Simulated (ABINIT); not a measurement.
# Electron bands of MgO

MgO in the cubic space group Fm3̄m, a = 4.194 Å. The bands below were calculated in ABINIT with the PBEsol functional (a plane-wave cutoff of 1034 eV). Dots are the computed points. Zero is the top of the valence band.

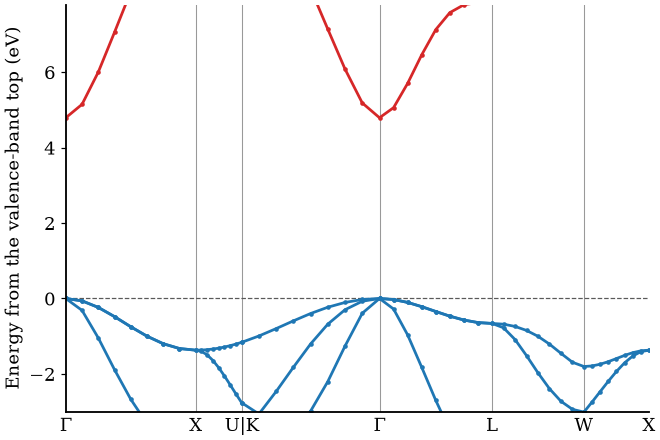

## Exercises

1. Where on the path does the valence band peak?
2. Where does the lowest empty state lie?
3. Is the gap on this path direct, and how large is it?

## Answers

1. At Γ.
2. At Γ.
3. Direct, 4.79 eV.

PBEsol as a rule gives too small a gap, so the measured one is probably larger.

Measured cost of this study's runs, whether or not they are used above (ABINIT, PBEsol, MgO, 2 atoms, cutoff 38 Ha), all on 8 MPI ranks of Arm Neoverse V1, shared host:

| run | k-mesh | wall time |
| --- | --- | --- |
| SCF | 8×8×8 | 3.5 s |
| bands | – | 3 s |

Each time is that of one step. Some steps read the files of earlier runs, which need not all be listed here.
